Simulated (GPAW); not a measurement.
**How RbBr absorbs and reflects light**

Wanted: where RbBr starts to absorb, how strongly, and its refractive index. The cell comes from an older database entry, whose edges can differ from later determinations, mostly by under a per cent.

Main program and level: GPAW 26.7.0; DFT, PBE, plane-wave PAW (GPAW data sets), scalar-relativistic, RPA, optical limit.

The database entry behind the starting cell differs from later determinations by our own check (about 0.5 % short), so it need not match the best structure at ambient conditions.

**1. Set-up**

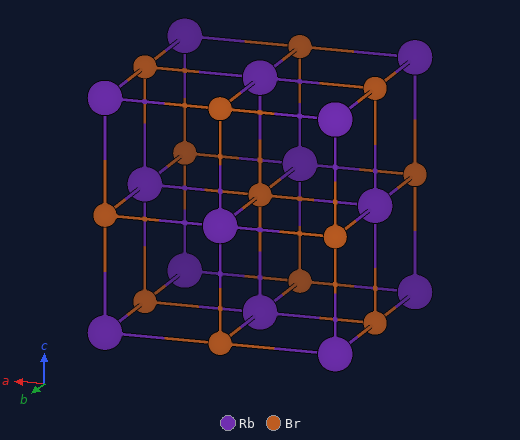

Start, viewed from a free direction; rubidium purple, bromine orange. This picture shows the conventional cell, with its axes. Some periodic images of atoms are drawn too.

Structure file:

```cif
data_structure
_symmetry_space_group_name_H-M 'P 1'
_symmetry_Int_Tables_number 1
_cell_length_a 4.8465
_cell_length_b 4.8465
_cell_length_c 4.8465
_cell_angle_alpha 60.000
_cell_angle_beta 60.000
_cell_angle_gamma 60.000
_cell_volume 80.50
loop_
_atom_site_label
_atom_site_type_symbol
_atom_site_fract_x
_atom_site_fract_y
_atom_site_fract_z
_atom_site_occupancy
Rb1 Rb 0.00000 0.00000 0.00000 1
Br2 Br 0.50000 0.50000 0.50000 1
```

**2. Ground state**

First the ground state: is it a metal or has it a gap?

This step: DFT, PBE, plane-wave PAW (GPAW data sets), scalar-relativistic, ground state (GPAW 26.7.0).

The input, gs.py:

```python
from ase import Atoms
from ase.dft.bandgap import bandgap
from gpaw import GPAW, PW, FermiDirac

atoms = Atoms(['Rb', 'Br'],
              cell=[[0.000000000000, 3.427000000000, 3.427000000000],
                    [3.427000000000, 0.000000000000, 3.427000000000],
                    [3.427000000000, 3.427000000000, 0.000000000000]],
              scaled_positions=[[0.000000000000, 0.000000000000, 0.000000000000],
                                [0.500000000000, 0.500000000000, 0.500000000000]],
              pbc=[True, True, True])
atoms.calc = GPAW(mode=PW(500), xc='PBE', kpts={'size': (6, 6, 6), 'gamma': True},
                  occupations=FermiDirac(0.05), maxiter=150, txt='gs.txt')
print('energy (eV)', atoms.get_potential_energy())
print('Fermi level (eV)', atoms.calc.get_fermi_level())
print('valence electrons', atoms.calc.get_number_of_electrons())
print('gap (eV)', bandgap(atoms.calc, output=None)[0])
print('direct gap (eV)', bandgap(atoms.calc, direct=True, output=None)[0])
atoms.calc.write('gs.gpw')
```

Started as:

```console
> OMP_NUM_THREADS=1 python gs.py
```

Numbers of over 12 decimals in the logs are rounded to 6 here.

Log:

```text
__  _  _
 | _ |_)|_||  |
 |__||  | ||/\| - 26.7.0

Versions:
  Python: 3.12.14
  ASE:    3.29.0
  Numpy:  2.5.5
  Scipy:  1.18.1
  Libxc:  7.0.0

Input parameters:
  mode=PW(ecut=500.0),
  kpts=MonkhorstPack(size=(6, 6, 6), gamma=True),
  maxiter=150,
  occupations=Occupations(name='fermi-dirac', width=0.05, fixmagmom=False),
  xc=XC(name='PBE')

Diagonalizing LCAO Hamiltonian
Converting LCAO to pw mode

                  Br

       Rb

Atoms  # Å, Bohr magnetons
|   | symbol |        x |        y |        z |    initial magnetic moments |
| 0 |     Rb | 0.000000 | 0.000000 | 0.000000 | ( 0.0000,  0.0000,  0.0000) |
| 1 |     Br | 3.427000 | 3.427000 | 3.427000 | ( 0.0000,  0.0000,  0.0000) |

Unit cell  # Å
| periodic |        x |        y |        z |  lengths |    angles |
|      yes | 0.000000 | 3.427000 | 3.427000 | 4.846510 | 60.000000 |
|      yes | 3.427000 | 0.000000 | 3.427000 | 4.846510 | 60.000000 |
|      yes | 3.427000 | 3.427000 | 0.000000 | 4.846510 | 60.000000 |

Number of symmetries: 48
Symmetry operations  # r_c * U_cc + t_c -> r_c
|    | kind |            matrix            |
|  0 |  σ   |  1, 0, 0,  1, 0,-1,  1,-1, 0 |
|  1 |  C2  |  1, 0, 0,  1,-1, 0,  1, 0,-1 |
|  2 |  E   |  1, 0, 0,  0, 1, 0,  0, 0, 1 |
|  3 |  σ   |  1, 0, 0,  0, 0, 1,  0, 1, 0 |
|  4 |  C4  |  1, 0,-1,  1, 0, 0,  1,-1, 0 |
|  5 |  S6  |  1, 0,-1,  1,-1, 0,  1, 0, 0 |
|  6 |  σ   |  1, 0,-1,  0, 1,-1,  0, 0,-1 |
|  7 |  C3  |  1, 0,-1,  0, 0,-1,  0, 1,-1 |
|  8 |  S6  |  1,-1, 0,  1, 0, 0,  1, 0,-1 |
|  9 |  C4  |  1,-1, 0,  1, 0,-1,  1, 0, 0 |
| 10 |  C3  |  1,-1, 0,  0,-1, 1,  0,-1, 0 |
| 11 |  σ   |  1,-1, 0,  0,-1, 0,  0,-1, 1 |
| 12 |  σ   |  0, 1, 0,  1, 0, 0,  0, 0, 1 |
| 13 |  C4  |  0, 1, 0,  0, 1,-1, -1, 1, 0 |
| 14 |  C3  |  0, 1, 0,  0, 0, 1,  1, 0, 0 |
| 15 |  S6  |  0, 1, 0, -1, 1, 0,  0, 1,-1 |
| 16 |  C2  |  0, 1,-1,  1, 0,-1,  0, 0,-1 |
| 17 |  σ   |  0, 1,-1,  0, 1, 0, -1, 1, 0 |
| 18 |  S4  |  0, 1,-1,  0, 0,-1,  1, 0,-1 |
| 19 |  C4  |  0, 1,-1, -1, 1, 0,  0, 1, 0 |
| 20 |  C3  |  0, 0, 1,  1, 0, 0,  0, 1, 0 |
| 21 |  σ   |  0, 0, 1,  0, 1, 0,  1, 0, 0 |
| 22 |  S6  |  0, 0, 1,  0,-1, 1, -1, 0, 1 |
| 23 |  C4  |  0, 0, 1, -1, 0, 1,  0,-1, 1 |
| 24 |  S4  |  0, 0,-1,  1, 0,-1,  0, 1,-1 |
| 25 |  C3  |  0, 0,-1,  0, 1,-1,  1, 0,-1 |
| 26 |  C2  |  0, 0,-1,  0,-1, 0, -1, 0, 0 |
| 27 |  S6  |  0, 0,-1, -1, 0, 0,  0,-1, 0 |
| 28 |  S4  |  0,-1, 1,  1,-1, 0,  0,-1, 0 |
| 29 |  C4  |  0,-1, 1,  0, 0, 1, -1, 0, 1 |
| 30 |  C2  |  0,-1, 1,  0,-1, 0,  1,-1, 0 |
| 31 |  σ   |  0,-1, 1, -1, 0, 1,  0, 0, 1 |
| 32 |  C3  |  0,-1, 0,  1,-1, 0,  0,-1, 1 |
| 33 |  S6  |  0,-1, 0,  0, 0,-1, -1, 0, 0 |
| 34 |  S4  |  0,-1, 0,  0,-1, 1,  1,-1, 0 |
| 35 |  C2  |  0,-1, 0, -1, 0, 0,  0, 0,-1 |
| 36 |  C2  | -1, 1, 0,  0, 1, 0,  0, 1,-1 |
| 37 |  S6  | -1, 1, 0,  0, 1,-1,  0, 1, 0 |
| 38 |  S4  | -1, 1, 0, -1, 0, 1, -1, 0, 0 |
| 39 |  C3  | -1, 1, 0, -1, 0, 0, -1, 0, 1 |
| 40 |  S6  | -1, 0, 1,  0, 0, 1,  0,-1, 1 |
| 41 |  C2  | -1, 0, 1,  0,-1, 1,  0, 0, 1 |
| 42 |  C3  | -1, 0, 1, -1, 1, 0, -1, 0, 0 |
| 43 |  S4  | -1, 0, 1, -1, 0, 0, -1, 1, 0 |
| 44 |  C2  | -1, 0, 0,  0, 0,-1,  0,-1, 0 |
| 45 |  i   | -1, 0, 0,  0,-1, 0,  0, 0,-1 |
| 46 |  σ   | -1, 0, 0, -1, 1, 0, -1, 0, 1 |
| 47 |  C2  | -1, 0, 0, -1, 0, 1, -1, 1, 0 |

BZ-sampling:
  Number of BZ points: 216
  Number of IBZ points: 16

  Monkhorst-Pack size: [6, 6, 6]
  Monkhorst-Pack shift: [0.083333, 0.083333, 0.083333]

K-points  # in reciprocal-cell coordinates
|     |                                coordinates |     weight |
|   0 | (  0.00000000,   0.00000000,   0.00000000) | 0.00462963 |
|   1 | (  0.16666667,   0.16666667,   0.00000000) | 0.02777778 |
|   2 | (  0.16666667,   0.16666667,   0.16666667) | 0.03703704 |
|   3 | (  0.33333333,   0.16666667,   0.16666667) | 0.05555556 |
|   4 | (  0.33333333,   0.33333333,  -0.33333333) | 0.05555556 |
|   5 | (  0.33333333,   0.33333333,   0.00000000) | 0.02777778 |
|   6 | (  0.33333333,   0.33333333,   0.16666667) | 0.11111111 |
|   7 | (  0.33333333,   0.33333333,   0.33333333) | 0.03703704 |
|   8 | (  0.50000000,   0.33333333,  -0.33333333) | 0.11111111 |
|   9 | (  0.50000000,   0.33333333,  -0.16666667) | 0.05555556 |
| ... |                                            |            |
|  15 | (  0.50000000,   0.50000000,   0.50000000) | 0.01851852 |

Plane wave coefficients: 2085
Cutoff: 500.0 eV

Spin-components: 1 (collinear spins)
Bands:           9
Projectors:      10
Spin-degeneracy: 2
Datatype:        complex128

Parallelization:
  kpt:    1
  domain: 1
  band:   1

Density:
  Valence electrons: 16.0
  Components: 1
  Grid points: [25 25 25]
  Charge: 0.0  # |e|

Potential:
  Grid points: [25 25 25]

species:
  Rb:
    name:    Rubidium
    id:
    Z:       37.0
    valence: 9
    core:    28
    charge:  0.0  # [|e|]
    compensation charges:
      type: gauss
      rc: 0.38  # [Å]
      lmax: 2
    cutoffs:
      filter: 2.43  # [Å]
      core: 1.99  # [Å]
    projectors
    | kind |    occ | energy [eV] | rcut [Å] |
    |   4s |  2.000 |     -31.879 |    1.376 |
    |   5s |  1.000 |      -2.231 |    1.376 |
    |   4p |  6.000 |     -15.966 |    1.270 |
    |    p |        |      11.245 |    1.270 |
    |    d |        |       0.000 |    1.217 |

    Using partial waves for Rb as LCAO basis

  Br:
    name:    Bromine
    id:
    Z:       35.0
    valence: 7
    core:    28
    charge:  0.0  # [|e|]
    compensation charges:
      type: gauss
      rc: 0.35  # [Å]
      lmax: 2
    cutoffs:
      filter: 1.98  # [Å]
      core: 2.38  # [Å]
    projectors
    | kind |    occ | energy [eV] | rcut [Å] |
    |   4s |  2.000 |     -20.121 |    1.111 |
    |   4p |  5.000 |      -7.861 |    1.111 |
    |    s |        |       7.091 |    1.111 |
    |    p |        |      19.351 |    1.111 |
    |    d |        |       0.000 |    1.111 |

    Using partial waves for Br as LCAO basis

Reference energy: -152005.600152  # eV

eigensolver:
  PPCG
  Converge bands: occupied
  niter=2

density mixing:
  MSR1-Mixer
  Pratt-step length: 0.05
  Maximum mixing coefficient: 0.75
  Old densities: 10
  SVD Regularization: 0.005
  Good broyden scale: 1.0
  Trust region scale: 1.0
  Backstep threshold: 4.0
  History deletion threshold: 6.0
  Fourier metric: weight=20.0, sigma=0.015

occupation numbers:
  Fermi-Dirac:
    width: 0.0500  # eV

poisson solver:
  ecut: 4000.0  # eV

xc functional:
  name: PBE with 2 nearest neighbor stencil

convergence criteria:
- Maximum [total energy] change in last 3 cyles: 0.0005 eV / valence electron
- Maximum integral of absolute [dens]ity change: 0.0001 electrons / valence electron
- Maximum integral of absolute [eigenst]ate change: 4e-08 eV^2 / valence electron
maximum number of iterations: 150

SCF iterations
|iter     |      energy | eigst |  dens |
|iter:   1||   -6.190132 | -1.03 |       |
|iter:   2||   -6.159427 | -2.98 | -1.28 |
|iter:   3||   -6.041248 | -1.82 | -1.32 |
|iter:   4||   -6.046292 | -3.35 | -1.73 |
|iter:   5||   -6.048914c| -4.20 | -2.12 |
|iter:   6||   -6.049044c| -5.49 | -2.95 |
|iter:   7||   -6.049059c| -6.37 | -3.44 |
|iter:   8||   -6.049060c| -7.59c| -4.30c|

Converged in 8 steps
SCF loop duration: 4.216 s (0.527 s/step)
Energy contributions relative to reference atoms: (reference = -152005.600152)

Energy contributions:
  Kinetic:          10.305546
  Coulomb:          -9.669399
  Zero:             -0.053958
  External:          0.000000
  Xc:               -6.631248
  Entropy:          -0.000000
  Spinorbit:         0.000000
  ----------------------------
  Free energy:      -6.049060
  Extrapolated:     -6.049060

dipole moment: (-26.243255, -26.243255, -26.243255)  # |e|*Ang

Fermi level: 1.657
Eigenvalues  # (at kpt = [0.000, 0.000, 0.000])
| band index |      eig [eV] | occ [0-2] |
|          0 |       -24.489 |     2.000 |
|          1 |       -12.251 |     2.000 |
|          2 |        -8.578 |     2.000 |
|          3 |        -8.578 |     2.000 |
|          4 |        -8.578 |     2.000 |
|          5 |        -0.082 |     2.000 |
|          6 |        -0.082 |     2.000 |
|          7 |        -0.082 |     2.000 |
|          8 |         4.285 |     0.000 |

Gap: 4.368 eV
Transition (v -> c):
  (s=0, k=0, n=7, [0.00, 0.00, 0.00]) -> (s=0, k=0, n=8, [0.00, 0.00, 0.00])
No difference between direct/indirect transitions

--- standard output ---
energy (eV) -6.049060
Fermi level (eV) 1.657149
valence electrons 16.0
gap (eV) 4.367743
direct gap (eV) 4.367743
```

The job ended after 5.8 s (1 thread of Arm Neoverse V1, shared host; peak memory 0.15 GiB).

Read-outs, printed or worked out from the files:

| Property | Result |
| --- | --- |
| energy | -6.049 eV |
| Fermi energy | 1.657 eV |
| gap on the k-mesh | 4.368 eV |
| direct gap on the mesh | 4.368 eV |
| electrons | 16 |

There is a gap, 4.37 eV on this mesh (points off the mesh can give less), so no carriers' term is needed.

**3. Bands for the response**

The response needs many more empty bands than the density does.

This step: DFT, PBE, plane-wave PAW (GPAW data sets), scalar-relativistic, bands at fixed density (GPAW 26.7.0).

The input, nscf.py:

```python
from ase.dft.bandgap import bandgap
from gpaw import GPAW, FermiDirac

calc = GPAW('gs.gpw').fixed_density(kpts={'size': (9, 9, 9), 'gamma': True}, nbands=72, convergence={'bands': 66},
                                    occupations=FermiDirac(0.001), txt='nscf.txt')
print('gap (eV)', bandgap(calc, output=None)[0])
print('direct gap (eV)', bandgap(calc, direct=True, output=None)[0])
print('top band over the Fermi level (eV)', min(calc.get_eigenvalues(kpt=k)[65] for k in range(len(calc.get_ibz_k_points()))) - calc.get_fermi_level())
calc.write('full.gpw', mode='all')
```

Started as:

```console
> OMP_NUM_THREADS=1 python nscf.py
```

Log:

```text
Diagonalizing LCAO Hamiltonian
Converting LCAO to pw mode
convergence criteria:
- Maximum integral of absolute [eigenst]ate change: 4e-08 eV^2 / valence electron
maximum number of iterations: 150

SCF iterations
|iter     |      energy | eigst |  dens |
|iter:   1||             | +4.09 |       |
|iter:   2||             | +2.84 |       |
|iter:   3||             | +1.68 |       |
|iter:   4||             | +0.60 |       |
|iter:   5||             | -0.12 |       |
|iter:   6||             | -0.69 |       |
|iter:   7||             | -1.21 |       |
|iter:   8||             | -1.67 |       |
|iter:   9||             | -2.17 |       |
|iter:  10||             | -2.65 |       |
|iter:  11||             | -3.14 |       |
|iter:  12||             | -3.65 |       |
|iter:  13||             | -4.18 |       |
|iter:  14||             | -4.73 |       |
|iter:  15||             | -5.33 |       |
|iter:  16||             | -5.89 |       |
|iter:  17||             | -6.43 |       |
|iter:  18||             | -6.83 |       |
|iter:  19||             | -7.24 |       |
|iter:  20||             | -7.56c|       |
SCF steps: 20
  __  _  _
 | _ |_)|_||  |
 |__||  | ||/\| - 26.7.0

Versions:
  Python: 3.12.14
  ASE:    3.29.0
  Numpy:  2.5.5
  Scipy:  1.18.1
  Libxc:  7.0.0

Input parameters:
  mode=PW(ecut=500.0),
  convergence={'bands': 66},
  gpts=array([25, 25, 25]),
  kpts=MonkhorstPack(size=(9, 9, 9), gamma=True),
  maxiter=150,
  nbands=72,
  occupations=Occupations(name='fermi-dirac', width=0.001, fixmagmom=False),
  parallel={},
  xc=XC(name='PBE')

--- standard output ---
gap (eV) 4.367743
direct gap (eV) 4.367743
top band over the Fermi level (eV) 42.228272
```

Elapsed: 2.8 min, on 1 thread; peak memory 0.24 GiB.

**4. Dielectric function, RPA**

Local fields let the induced charge screen the field inside the cell, which as a rule lowers ε, most along directions where the density is uneven.

This step: DFT, PBE, plane-wave PAW (GPAW data sets), scalar-relativistic, RPA, optical limit (GPAW 26.7.0).

The input, df.py:

```python
from gpaw.response.df import DielectricFunction

df = DielectricFunction('full.gpw', frequencies={'type': 'nonlinear', 'domega0': 0.03, 'omega2': 8},
                        ecut=50,
                        eta=0.15,
                        nbands=66,
                        txt='df.txt')
for direction in ['x']:
    df.get_dielectric_function(xc='RPA', direction=direction, filename=f'df_{direction}.csv')
```

Started as:

```console
> OMP_NUM_THREADS=1 python df.py
```

Log:

```text
Using integrator: PointIntegrator
NonLinearFrequencyDescriptor(from 0.000 to 73.623 eV, 511 points)
Nonperiodic BCs:  [False False False]
Using integrator: PointIntegrator
NonLinearFrequencyDescriptor(from 0.000 to 73.623 eV, 511 points)
Nonperiodic BCs:  [False False False]

Calculating chi0 body with:
    Ground state adapter containing:
    Number of spins: 1
    Number of kpoints: 729
    Number of irreducible kpoints: 35
    Number of completely occupied states: 8
    Number of partially occupied states: 8

    Linear response parametrization:
    q_c: [0.0, 0.0, 0.0]
    Number of frequency points: 511
    Planewave cutoff: 50.0
    Number of bands: 66
    Number of planewaves: 59
    Broadening (eta): 0.15

Integrating chi0 body.

Symmetries of q_c:
    Direct symmetries (Uq -> q): 48
    Indirect symmetries (TUq -> q): 0
In total 48 allowed symmetries.

35 groups of equivalent kpoints. 95.198903% reduction.

Integral kind: spectral function

Calculating chi0 optical extensions with:
    Ground state adapter containing:
    Number of spins: 1
    Number of kpoints: 729
    Number of irreducible kpoints: 35
    Number of completely occupied states: 8
    Number of partially occupied states: 8

    Linear response parametrization:
    Number of frequency points: 511
    Planewave cutoff: 50.0
    Number of bands: 66
    Number of planewaves: 59
    Broadening (eta): 0.15
Integrating chi0 head and wings.

Symmetries of q_c:
    Direct symmetries (Uq -> q): 48
    Indirect symmetries (TUq -> q): 0
In total 48 allowed symmetries.

35 groups of equivalent kpoints. 95.198903% reduction.

Integral kind: spectral function wings
```

It took 15 s on 1 thread; peak memory 0.3 GiB.

Read-outs, printed or worked out from the files:

- electronic dielectric constant ε∞, mean over x, y and z (by symmetry where fewer were run): 2.354
- main peak of Im epsilon, first axis: 7.251 eV
- centre of weight of the strongest loss peak in the window: 11.70 eV

The Im ε, E ∥ x has structure finer than the step of the table below, so its rows give means over 1 eV, whole bins alone (the curve runs from 0 to 14.0 eV). Peaks (eV: height): 7.3: 2.82, 9.8: 2.71.

Values under the direct gap are tails of Lorentzian lines. The Im ε, E ∥ x by photon energy; means over each step:

```csv
photon energy (eV),"Im ε, E ∥ x"
1,0.00560
2,0.0129
3,0.0263
4,0.0926
5,0.545
6,1.13
7,2.15
8,1.51
9,1.87
10,2.35
11,1.25
12,0.797
13,0.580
```

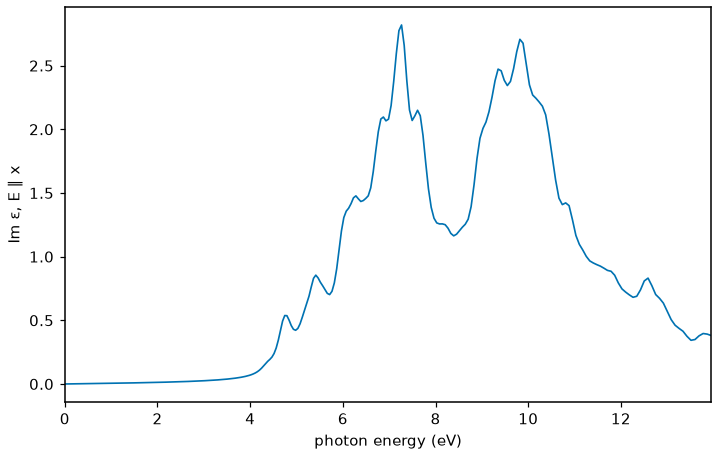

Im ε, E ∥ x against photon energy.

Table of Re ε, E ∥ x by photon energy:

```
photon energy (eV)  Re ε, E ∥ x
                 0         2.35
                 1         2.37
                 2         2.43
                 3         2.55
                 4         2.82
                 5         3.09
                 6         3.43
                 7         2.91
                 8         1.58
                 9         2.39
                10        0.797
                11        0.343
                12        0.684
                13        0.777
```

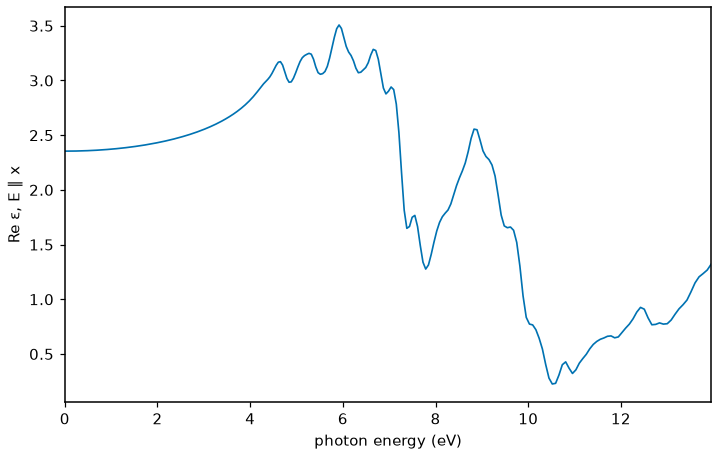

Re ε, E ∥ x, plotted against photon energy.

The Im ε, E ∥ x has structure finer than the step of the table below, so its rows give means over 1 eV, whole bins alone (the curve runs from 0 to 14.0 eV). Peaks (eV: height): without local fields 7.2: 3.98, 9.3: 3.97; with local fields 7.3: 2.82, 9.8: 2.71.

Values under the direct gap are tails of Lorentzian lines. Im ε, E ∥ x against photon energy; means over each step:

| photon energy (eV) | without local fields | with local fields |
| --- | --- | --- |
| 1 | 0.00792 | 0.00560 |
| 2 | 0.0182 | 0.0129 |
| 3 | 0.0366 | 0.0263 |
| 4 | 0.119 | 0.0926 |
| 5 | 0.674 | 0.545 |
| 6 | 1.73 | 1.13 |
| 7 | 3.25 | 2.15 |
| 8 | 2.18 | 1.51 |
| 9 | 3.43 | 1.87 |
| 10 | 2.50 | 2.35 |
| 11 | 1.04 | 1.25 |
| 12 | 0.947 | 0.797 |
| 13 | 0.741 | 0.580 |

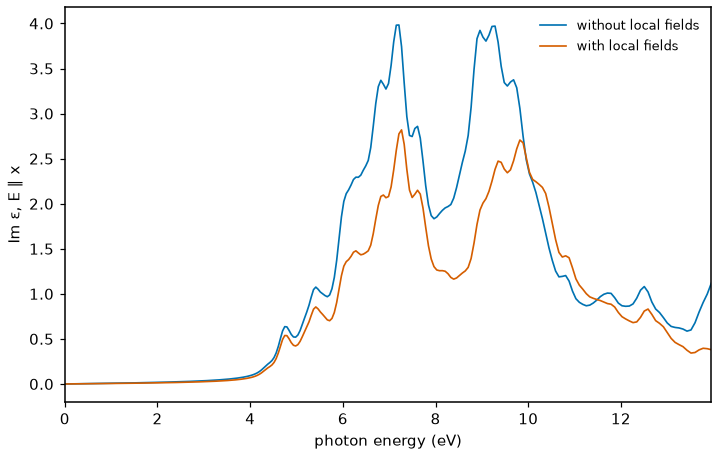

Im ε, E ∥ x, plotted against photon energy.

The refractive index n and extinction k by photon energy:

```
photon energy (eV)      n        k
                 0   1.53        0
                 1   1.54  0.00180
                 2   1.56  0.00408
                 3   1.60  0.00796
                 4   1.68   0.0208
                 5   1.76    0.121
                 6   1.88    0.336
                 7   1.80    0.584
                 8   1.34    0.477
                 9   1.66    0.597
                10   1.29    0.933
                11  0.896    0.677
                12  0.924    0.411
                13  0.933    0.306
```

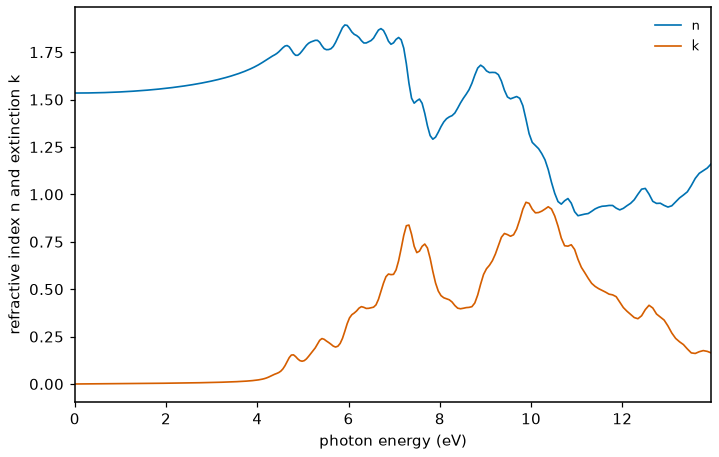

Refractive index n and extinction k against photon energy.

The reflectivity at normal incidence, E ∥ x has structure finer than the step of the table below, so its rows give means over 1 eV, whole bins alone (the curve runs from 0 to 14.0 eV). Peaks (eV: height): 7.3: 14.8, 10.4: 16.7.

Table of reflectivity at normal incidence, E ∥ x by photon energy; means over each step:

```csv
photon energy (eV),"reflectivity at normal incidence, E ∥ x (%)"
1,4.53
2,4.79
3,5.32
4,6.52
5,8.12
6,9.70
7,12.3
8,7.66
9,10.1
10,15.0
11,10.8
12,4.54
13,2.44
```

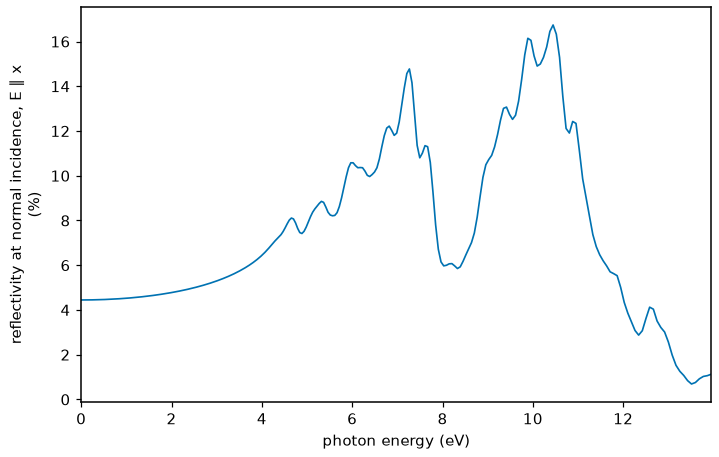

Reflectivity at normal incidence, E ∥ x, plotted against photon energy.

At chosen wavelengths:

```csv
wavelength (nm),n,k,R (%),1/α
1550,1.54,0.001,4.5,87 µm
1064,1.54,0.002,4.6,40 µm
800,1.55,0.003,4.6,22 µm
633,1.56,0.004,4.8,13 µm
532,1.57,0.005,4.9,8.3 µm
365,1.62,0.011,5.6,2.7 µm
193,1.80,0.399,10.0,39 nm
```

Below the direct gap, k and the depth come from the tails of the Lorentzian lines, not from transitions.

Rows near the edge hang on the gap, which this functional as a rule makes too small, and phonon-assisted absorption is left out.

**5. Summary of results**

```
electronic dielectric constant ε∞, mean over x, y and z (by symmetry where fewer were run) (RPA) : 2.35
main peak of Im epsilon, first axis                                                              : 7.25 eV
centre of weight of the strongest loss peak in the window, first axis                            : 11.7 eV
```

In words: At this level (PBE, RPA) RbBr has ε∞ = 2.35 and n = 1.54 at 1550 nm, and Im ε peaks at 7.3 eV. On the mesh the gap is 4.37 eV and the least direct gap 4.37 eV. Local fields change the static value along x from 2.81 to 2.35 (-16 %). Distinct maxima of Im ε, read by a parabola through the highest points, lie at 5.42 eV (0.85), 7.25 eV (2.8), 9.37 eV (2.5) and 9.84 eV (2.7). Excitons and phonon-assisted transitions are missing; PBE gaps are as a rule too small, which pulls the onset down and ε∞ up. The sum runs over mesh points, so small or evenly spaced maxima can still be ripples of the mesh.

[Machine, clock and banner lines and Python warnings are left out of the logs.]

[Logs are printed without paths, hosts, clocks, repeated set-up lines and the standing remarks that a program may print on its own settings, such as how far it seeks lower states.]

[Hosts, paths, dates, database ids (printed as entryN), source tags and the programs' standing remarks are cut or masked in the printed files.]
